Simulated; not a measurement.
## SiO₂: geometry relaxation (part 1 of 2)

The run: geometry relaxation of SiO₂ (R-3, 18 atoms in the cell). Method and program: DFT, PBE, plane-wave PAW, default files, scalar-relativistic, no spin polarisation.

The structure derives from a Materials Project entry. It belongs to a series of runs on one base structure; here: ions relaxed at fixed cell.

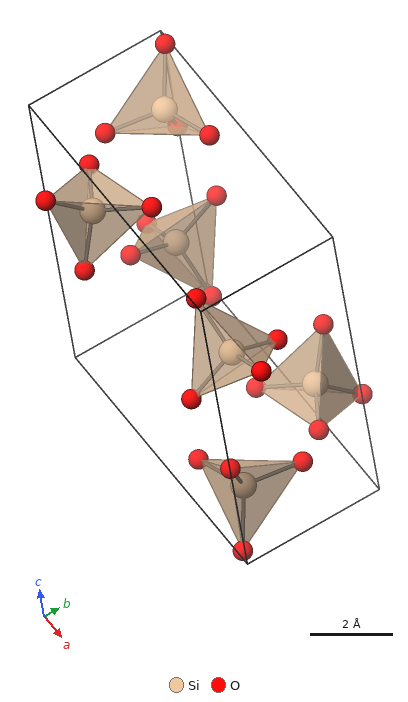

Fig. 1: The starting structure (polyhedral view of the cell of the calculation, seen slightly off an axis; polyhedra are completed across the faces of the cell).

## Input file
```yaml
crystal:
  lattice:
    - [6.2458945477, 3.6060688984, 2.3708512724]
    - [-6.2458945477, 3.6060688984, 2.3708512724]
    - [0.0, -7.2121377969, 2.3708512724]
  atoms:
    - { symbol: Si, position: [0.21438067, 0.72974754, 0.94299769] }
    - { symbol: Si, position: [0.72974754, 0.94299769, 0.21438067] }
    - { symbol: Si, position: [0.78561933, 0.27025246, 0.05700231] }
    - { symbol: Si, position: [0.27025246, 0.05700231, 0.78561933] }
    - { symbol: Si, position: [0.94299769, 0.21438067, 0.72974754] }
    - { symbol: Si, position: [0.05700231, 0.78561933, 0.27025246] }
    - { symbol: O, position: [0.5369346, 0.22270739, 0.97002496] }
    - { symbol: O, position: [0.83420903, 0.1565717, 0.19610937] }
    - { symbol: O, position: [0.02997504, 0.4630654, 0.77729261] }
    - { symbol: O, position: [0.4630654, 0.77729261, 0.02997504] }
    - { symbol: O, position: [0.80389063, 0.16579097, 0.8434283] }
    - { symbol: O, position: [0.8434283, 0.80389063, 0.16579097] }
    - { symbol: O, position: [0.1565717, 0.19610937, 0.83420903] }
    - { symbol: O, position: [0.16579097, 0.8434283, 0.80389063] }
    - { symbol: O, position: [0.19610937, 0.83420903, 0.1565717] }
    - { symbol: O, position: [0.77729261, 0.02997504, 0.4630654] }
    - { symbol: O, position: [0.22270739, 0.97002496, 0.5369346] }
    - { symbol: O, position: [0.97002496, 0.5369346, 0.22270739] }
kpoints:
  mp_grid: { grid: [4, 4, 4] }
scf:
  occupations: { method: fermi_dirac, width: 0.01 }
hamiltonian:
  xc: pbe
  pseudopotentials: { kind: paw }
output:
  forces: true
  stress: true
  populations: true
  efg: { quadrupole_moments_barn: { O: -0.02558 }, contact_densities: true }
relax:
  f_tol: 0.02
  max_steps: 60
```

Hardware: 4 threads of Arm Neoverse N1, 54 GiB of memory available, shared host.

Run as:
```bash
dft run input.yaml --threads 4 --pin off --max-ram 8192MiB --backend cpu --events-out ev --progress --plain --runs-dir out
```

## What the program printed
```
Warning: output.stress: scf.convergence.dr2_threshold = 1e-7 eV (the SCF's general default) is looser than the 1.8e-9 eV advised for a printed stress (1e-10 eV for each atom of the cell: 18). What an SCF threshold leaves in a stress goes as its square root, and in the free energy as the threshold itself, and one threshold admits the most on a small cell: of the crystals measured, under no hybrid functional and no lock of the moments, on runs that ended without the residual-converged pass, on stresses that held no estimate of that error, the worst erred by over 100 MPa in a component at 1e-7 eV an atom and by under 5 at 1e-10. Every solve of this run answers to scf.convergence.dr2_threshold, and the tensor of one is reported: a single SCF on the reported geometry and on this run's grids (its basis.xc_grid and basis.ecutrho_ratio typed), with scf.convergence.dr2_threshold at 1.8e-9 eV or tighter, prints it and tightens no other solve. Else set scf.convergence.dr2_threshold to 1.8e-9 eV or tighter. The threshold is an SCF's pass mark: one that does not reach it within its budget of iterations ends unconverged, or closes short of it on a stop that the run arms, and scf.convergence.dr2_threshold's page says what that costs each kind of run
Engine: dft, aarch64-unknown-linux-gnu
Pseudopotentials: kind: paw
Pseudopotential: Si, paw, valence charge 4, recommended cutoff 420 eV (normal), Si.paw
Pseudopotential: O, paw, valence charge 6, recommended cutoff 420 eV (normal), O.paw
Functional definition: PBE
  parameter kappa = 0.804
  parameter beta = 0.06672455060314922
  exchange = pbe_x(kappa = kappa, mu = beta*pi^2/3)
  correlation = pbe_c(beta = beta)
Crystal: 18 atoms, lattice volume = 320.394 Å³
Basis set: ecut = 420 eV, 6247 PW (Γ), exchange–correlation on 108×108×108 points (8 copies of the dense FFT grid, shifted against one another)
Bands: 66, of which v1, the nominal top of the filled ones, is band 48 counted from 1 (47 counted from 0)
Symmetry: 6 space group operations
Space group: R-3 (ITA 148), of the structure as read, at distance tolerance 6.8e-5 Å
k-points: 14 of 64
Non-local potential: Si, projectors of the file, l = 0: 2, l = 1: 2, l = 2: 2
Non-local potential: O, projectors of the file, l = 0: 2, l = 1: 2, l = 2: 1
PAW form: soft (Blöchl's): semilocal exchange-correlation on the pseudo side does not see the compensation charge
PAW one-centre angular grid: Si, 110 points (default); XC on 64 Gauss nodes
PAW one-centre angular grid: O, 110 points (default); XC on 64 Gauss nodes
Initial density: superposition of atomic densities (neutral atoms: chi_scale 0, normalization atom), corrected by the library's trained network
Initial wavefunctions: pseudopotential atomic-orbital guess
Functional: x = pbe(κ = 0.804, μ = 0.2195149727645171), c = pbe(β = 0.06672455060314922)
SCF iter   1: F=—  HF=-10644.386650 eV  |F-HF|=—  |Δ(HF+E_count)|=         —  Δρ=1.47e-3  dr2=5.30e-3  ethr=1.77e-3  ⟨swp⟩=8.1  Hψ=4890  notcnv=0  defer=22
preconditioner: auto → Resta (q_TF=auto, 2.232 Å⁻¹)  ε∞=2.5  [insulator: Δε(μ)=5.740 eV  Ē_g=16.494 eV  σ=0.010 eV  W_gap=1.00  n_scr=54 (ndim 8)  ℏωp=20.3 eV  f_vac=0.354  D(μ)=0.00/eV (n_scr^D=0)  ε∞_Penn≈2.5  vacuum switching on, ρ_ref=2.0e-2 e/Å³]
SCF iter   2: F=—  HF=-10644.388633 eV  |F-HF|=—  |Δ(HF+E_count)|=   1.98e-3  Δρ=6.00e-4  dr2=7.47e-4  ethr=5.52e-6  ⟨swp⟩=4.0  Hψ=1794  notcnv=0  defer=178
SCF iter   3: F=—  HF=-10644.390485 eV  |F-HF|=—  |Δ(HF+E_count)|=   1.85e-3  Δρ=2.17e-4  dr2=1.58e-4  ethr=7.78e-7  ⟨swp⟩=4.4  Hψ=1485  notcnv=0  defer=178
SCF iter   4: F=—  HF=-10644.390806 eV  |F-HF|=—  |Δ(HF+E_count)|=   3.21e-4  Δρ=4.36e-5  dr2=4.82e-6  ethr=1.64e-7  ⟨swp⟩=4.0  Hψ=1520  notcnv=0  defer=178
iter 5 did not close the SCF: its close was put off for the readings that it lacked (scf_convergence_deferred on its scf_iter line)
SCF iter   5: F=-10644.390809 eV  HF=-10644.390809 eV  |F-HF|=2.86e-7  |Δ(HF+E_count)|=   2.62e-6  Δρ=1.65e-5  dr2=5.96e-7  ethr=5.02e-9  ⟨swp⟩=2.1  Hψ=1479  notcnv=0  defer=178
SCF iter   6: F=-10644.390809 eV  HF=-10644.390809 eV  |F-HF|=7.29e-8  |Δ(HF+E_count)|=   3.54e-8  Δρ=7.21e-6  dr2=1.18e-7  ethr=6.21e-10  ⟨swp⟩=2.0  Hψ=2869  notcnv=0
SCF 1 converged in 6 iterations: F = -10644.390809 eV  dr2 = 1.18e-7
  greatest PAW one-centre occupation: 0.862 electrons in one spin orbital (limit 2), on the O atom at site 14 (counted from 0), in its partial waves of l = 0
relax step   1: F+E_penalty+E_count = -10644.39080876 eV  Δ(F+E_penalty+E_count) = +0.000e0 eV  max|allowed force component| = 2.912e-1 eV/Å  Δτ_max = 0.0000 Å  (6 SCF iters, dr2 threshold 1.00e-5 eV, accepted)
Initial density: handed on by an earlier stage of this run
Initial wavefunctions: those handed on with the density
iter 1 solved again at ethr=8.77e-6 eV; its pass at ethr=3.10e-3 eV (dr2=8.42e-3 eV) is discarded
SCF iter   1: F=—  HF=-10644.422945 eV  |F-HF|=—  |Δ(HF+E_count)|=         —  Δρ=2.07e-3  dr2=8.73e-3  ethr=8.77e-6  ⟨swp⟩=2.9  Hψ=3244  notcnv=0  defer=178
preconditioner: auto → Resta (q_TF=auto, 2.232 Å⁻¹)  ε∞=2.5  [insulator: Δε(μ)=5.690 eV  Ē_g=16.445 eV  σ=0.010 eV  W_gap=1.00  n_scr=54 (ndim 8)  ℏωp=20.3 eV  f_vac=0.350  D(μ)=0.00/eV (n_scr^D=0)  ε∞_Penn≈2.5  vacuum switching on, ρ_ref=2.0e-2 e/Å³]
SCF iter   2: F=—  HF=-10644.420815 eV  |F-HF|=—  |Δ(HF+E_count)|=   2.13e-3  Δρ=1.00e-3  dr2=1.92e-3  ethr=8.77e-6  ⟨swp⟩=3.3  Hψ=1449  notcnv=0  defer=178
SCF iter   3: F=—  HF=-10644.420316 eV  |F-HF|=—  |Δ(HF+E_count)|=   4.99e-4  Δρ=2.84e-4  dr2=1.52e-4  ethr=2.00e-6  ⟨swp⟩=2.0  Hψ=1318  notcnv=0  defer=178
SCF iter   4: F=—  HF=-10644.420289 eV  |F-HF|=—  |Δ(HF+E_count)|=   2.73e-5  Δρ=6.88e-5  dr2=6.90e-6  ethr=1.59e-7  ⟨swp⟩=2.0  Hψ=1406  notcnv=0  defer=178
SCF iter   5: F=-10644.420292 eV  HF=-10644.420292 eV  |F-HF|=8.14e-8  |Δ(HF+E_count)|=   2.95e-6  Δρ=1.20e-5  dr2=2.94e-7  ethr=5.52e-9  ⟨swp⟩=4.0  Hψ=2900  notcnv=0
SCF 2 converged in 5 iterations: F = -10644.420292 eV  dr2 = 2.94e-7
relax step   2: F+E_penalty+E_count = -10644.42029192 eV  Δ(F+E_penalty+E_count) = -2.948e-2 eV  max|allowed force component| = 2.342e-1 eV/Å  Δτ_max = 0.0163 Å  (5 SCF iters, dr2 threshold 5.30e-6 eV, accepted)
SCF iter   1: F=—  HF=-10644.484918 eV  |F-HF|=—  |Δ(HF+E_count)|=         —  Δρ=6.68e-3  dr2=9.37e-2  ethr=9.83e-4  ⟨swp⟩=4.4  Hψ=2263  notcnv=0  defer=177
preconditioner: auto → Resta (q_TF=auto, 2.232 Å⁻¹)  ε∞=2.6  [insulator: Δε(μ)=5.587 eV  Ē_g=16.287 eV  σ=0.010 eV  W_gap=1.00  n_scr=54 (ndim 8)  ℏωp=20.3 eV  f_vac=0.343  D(μ)=0.00/eV (n_scr^D=0)  ε∞_Penn≈2.6  vacuum switching on, ρ_ref=1.9e-2 e/Å³]
SCF iter   2: F=—  HF=-10644.460190 eV  |F-HF|=—  |Δ(HF+E_count)|=   2.47e-2  Δρ=3.15e-3  dr2=2.02e-2  ethr=9.76e-5  ⟨swp⟩=3.7  Hψ=1692  notcnv=0  defer=177
SCF iter   3: F=—  HF=-10644.456346 eV  |F-HF|=—  |Δ(HF+E_count)|=   3.84e-3  Δρ=9.24e-4  dr2=1.62e-3  ethr=2.10e-5  ⟨swp⟩=3.1  Hψ=1389  notcnv=0  defer=177
SCF iter   4: F=—  HF=-10644.455919 eV  |F-HF|=—  |Δ(HF+E_count)|=   4.26e-4  Δρ=2.58e-4  dr2=1.01e-4  ethr=1.68e-6  ⟨swp⟩=2.0  Hψ=1457  notcnv=0  defer=177
SCF iter   5: F=-10644.455957 eV  HF=-10644.455956 eV  |F-HF|=6.58e-7  |Δ(HF+E_count)|=   3.69e-5  Δρ=2.94e-5  dr2=1.74e-6  ethr=3.57e-9  ⟨swp⟩=3.6  Hψ=3714  notcnv=0
SCF 3 converged in 5 iterations: F = -10644.455957 eV  dr2 = 1.74e-6
  greatest PAW one-centre occupation: 0.861 electrons in one spin orbital (limit 2), on the O atom at site 14 (counted from 0), in its partial waves of l = 0
relax step   3: F+E_penalty+E_count = -10644.45595670 eV  Δ(F+E_penalty+E_count) = -3.566e-2 eV  max|allowed force component| = 3.285e-1 eV/Å  Δτ_max = 0.0572 Å  (5 SCF iters, dr2 threshold 3.43e-6 eV, accepted)
SCF iter   1: F=—  HF=-10644.470306 eV  |F-HF|=—  |Δ(HF+E_count)|=         —  Δρ=1.33e-3  dr2=3.86e-3  ethr=2.89e-5  ⟨swp⟩=5.0  Hψ=2495  notcnv=0  defer=177
preconditioner: auto → Resta (q_TF=auto, 2.232 Å⁻¹)  ε∞=2.6  [insulator: Δε(μ)=5.639 eV  Ē_g=16.326 eV  σ=0.010 eV  W_gap=1.00  n_scr=54 (ndim 8)  ℏωp=20.3 eV  f_vac=0.343  D(μ)=0.00/eV (n_scr^D=0)  ε∞_Penn≈2.6  vacuum switching on, ρ_ref=1.9e-2 e/Å³]
SCF iter   2: F=—  HF=-10644.469021 eV  |F-HF|=—  |Δ(HF+E_count)|=   1.28e-3  Δρ=5.52e-4  dr2=6.44e-4  ethr=4.02e-6  ⟨swp⟩=3.1  Hψ=1664  notcnv=0  defer=177
SCF iter   3: F=—  HF=-10644.468853 eV  |F-HF|=—  |Δ(HF+E_count)|=   1.67e-4  Δρ=1.49e-4  dr2=4.64e-5  ethr=6.71e-7  ⟨swp⟩=2.1  Hψ=1263  notcnv=0  defer=177
SCF iter   4: F=-10644.468849 eV  HF=-10644.468848 eV  |F-HF|=8.81e-7  |Δ(HF+E_count)|=   5.26e-6  Δρ=4.66e-5  dr2=5.20e-6  ethr=4.84e-8  ⟨swp⟩=4.0  Hψ=2820  notcnv=0
SCF 4 converged in 4 iterations: F = -10644.468849 eV  dr2 = 5.20e-6
  greatest PAW one-centre occupation: 0.861 electrons in one spin orbital (limit 2), on the O atom at site 12 (counted from 0), in its partial waves of l = 0
relax step   4: F+E_penalty+E_count = -10644.46884906 eV  Δ(F+E_penalty+E_count) = -1.289e-2 eV  max|allowed force component| = 1.343e-2 eV/Å  Δτ_max = 0.0103 Å  (4 SCF iters, dr2 threshold 6.98e-5 eV, accepted)
iter 1 solved again at ethr=5.40e-9 eV; its pass at ethr=3.10e-3 eV (dr2=5.18e-6 eV) is discarded
SCF iter   1: F=—  HF=-10644.468857 eV  |F-HF|=—  |Δ(HF+E_count)|=         —  Δρ=4.66e-5  dr2=5.19e-6  ethr=5.40e-9  ⟨swp⟩=1.0  Hψ=2240  notcnv=0  defer=177
SCF iter   2: F=—  HF=-10644.468849 eV  |F-HF|=—  |Δ(HF+E_count)|=   7.60e-6  Δρ=2.58e-5  dr2=1.57e-6  ethr=5.40e-9  ⟨swp⟩=2.4  Hψ=1230  notcnv=0  defer=177
SCF iter   3: F=—  HF=-10644.468850 eV  |F-HF|=—  |Δ(HF+E_count)|=   9.36e-7  Δρ=1.45e-5  dr2=5.19e-7  ethr=1.64e-9  ⟨swp⟩=2.0  Hψ=1251  notcnv=0  defer=177
SCF iter   4: F=-10644.468850 eV  HF=-10644.468850 eV  |F-HF|=3.12e-9  |Δ(HF+E_count)|=  7.40e-10  Δρ=1.38e-6  dr2=2.80e-9  ethr=1.04e-10  ⟨swp⟩=3.0  Hψ=3544  notcnv=0
SCF 5 converged in 4 iterations: F = -10644.468850 eV  dr2 = 2.80e-9
relax step   5: F+E_penalty+E_count = -10644.46885027 eV  Δ(F+E_penalty+E_count) = -1.209e-6 eV  max|allowed force component| = 1.310e-2 eV/Å  Δτ_max = 0.0000 Å  (4 SCF iters, accepted)
```

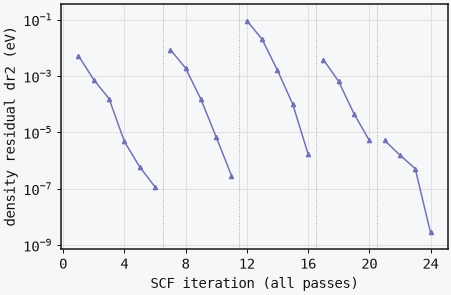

Fig. 2: Convergence of the self-consistent field: density residual dr2 against the SCF iteration. The dotted lines part the SCF passes of the relaxation: geometry steps, rejected trials and re-solves on a re-selected basis. The 5 passes take 4 to 6 iterations each, 24 in all.

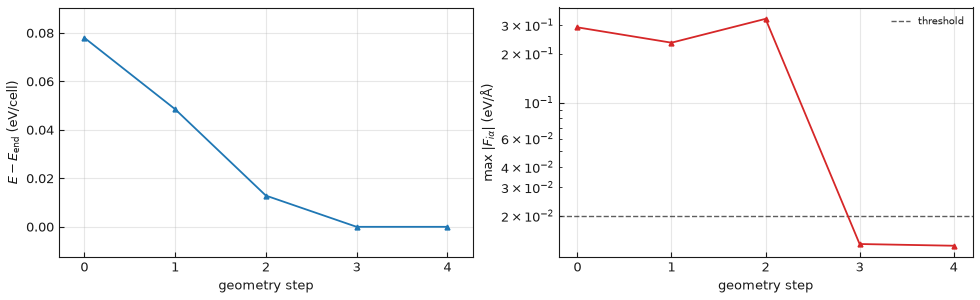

Fig. 3: Progress of the relaxation, step by step (the first geometry is step 0 here and step 1 in the log).

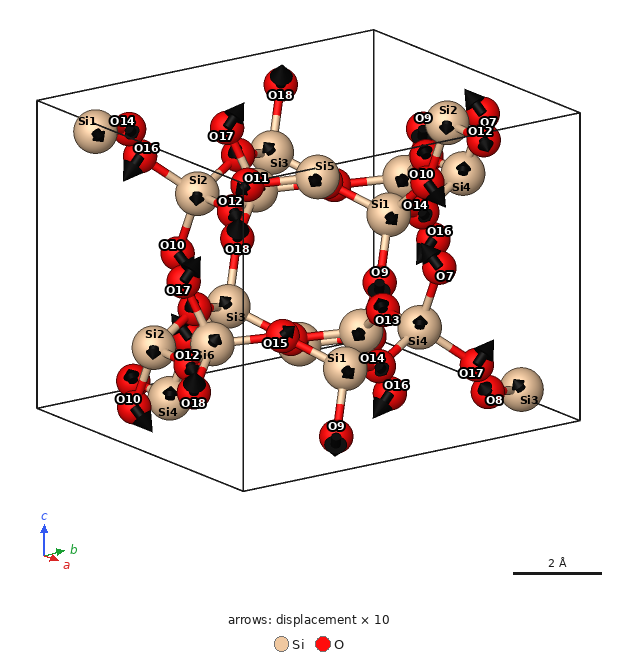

Fig. 4: The starting structure with the displacements as black arrows, magnified 10 times (ball-and-stick view of the cell 3 times as large as that of the calculation, set on its symmetry axes, seen slightly off an axis). The energy falls by 78.0 meV per cell of the calculation in 4 geometry steps. The largest force component goes from 0.29 to 0.013 eV/Å. The largest moves, 0.072 Å, are those of O7, O9, O10, O16, O17 and O18. By element the largest moves are O 0.072 Å, Si 0.032 Å. The cell stays as it was. Among the contacts that change: Si1–O10 1.612 → 1.627 Å, Si1–O14 1.610 → 1.622 Å. Among the angles that change: Si3–O18–Si6 149.0° → 145.9°. The space group stays R-3 (No. 148). (Atoms are counted from 1 in the order of the input.)

```
NSCF: frozen V_eff on 14 k-points
the band table was solved once a step of the walk had ended and its energy, with any forces and stress, was formed, with the checks that follow a solve (5671 applications of the Hamiltonian). They found nothing against the state; the energy, forces and stress were not computed again (output.eigenvalues in the input reference)
SCF converged after 4 iterations
Free energy (F): -10644.468850 eV
Harris-Foulkes:  -10644.468850 eV  (|F-HF|=3.12e-9)
Internal energy: -10644.468850 eV  (E = F + TS)
E sigma→0 (E₀):  -10644.468850 eV
Fermi energy:    2.384542 eV
--- Per-component energies (eV) ---
  E_band       = -694.995183
  E_kinetic    = 2409.416716
  E_local      = -8848.073622  (includes V_loc(G=0)·N_el)
  E_nonlocal   = 719.494283
  E_hartree    = 3451.528127
  E_xc         = -1223.811915
  E_vxc        = -1420.223021  (∫ρ·V_xc dr)
  E_paw        = -4986.677512  (= ΣΔE_a)
  E_vpaw       = -458.696704  (= ΣTr[D̂ρ^β])
  E_aug_tail   = 0.031090  (compensation charges beyond the density's cutoff)
  E_ewald      = -2166.376017
  E_smearing   = -0.000000  (= −TS)
  E_closure    = -0.000000  (closes the sum)
  Σ components = -10644.468850   (vs F -10644.468850, Δ=0.00e0)
--- Forces (eV/Å), atoms counted from 1 ---
  atom   1  Si     0.00994451     0.00529364    -0.01255487
  atom   2  Si    -0.00038782    -0.01125902    -0.01255487
  atom   3  Si    -0.00994451    -0.00529364     0.01255487
  atom   4  Si     0.00038782     0.01125902     0.01255487
  atom   5  Si    -0.00955668     0.00596537    -0.01255487
  atom   6  Si     0.00955668    -0.00596537     0.01255487
  atom   7  O      0.00738776    -0.01086171    -0.00864926
  atom   8  O      0.00029079     0.00494540    -0.00043504
  atom   9  O     -0.00571264    -0.01182884     0.00864926
  atom  10  O     -0.00738776     0.01086171     0.00864926
  atom  11  O      0.00442824     0.00222087     0.00043504
  atom  12  O     -0.00413745     0.00272453     0.00043504
  atom  13  O      0.00413745    -0.00272453    -0.00043504
  atom  14  O     -0.00029079    -0.00494540     0.00043504
  atom  15  O     -0.00442824    -0.00222087    -0.00043504
  atom  16  O      0.01310039     0.00096713     0.00864926
  atom  17  O     -0.01310039    -0.00096713    -0.00864926
  atom  18  O      0.00571264     0.01182884    -0.00864926
  max |Σ_I F_I| component: 8.67e-18 eV/Å
--- Stress (GPa, compression-positive) ---
        0.840485      -0.000002       0.000000
        0.000002       0.840485       0.000000
        0.000000       0.000000       0.256237
  P = ⅓ Tr σ = 0.6457 GPa (6.457 kbar)
```

Time and hardware: the run behind this (18 atoms in its input) needed 41 s of wall time on 4 threads of Arm Neoverse N1. The machine was shared, so the time is rough. The program was a development build.
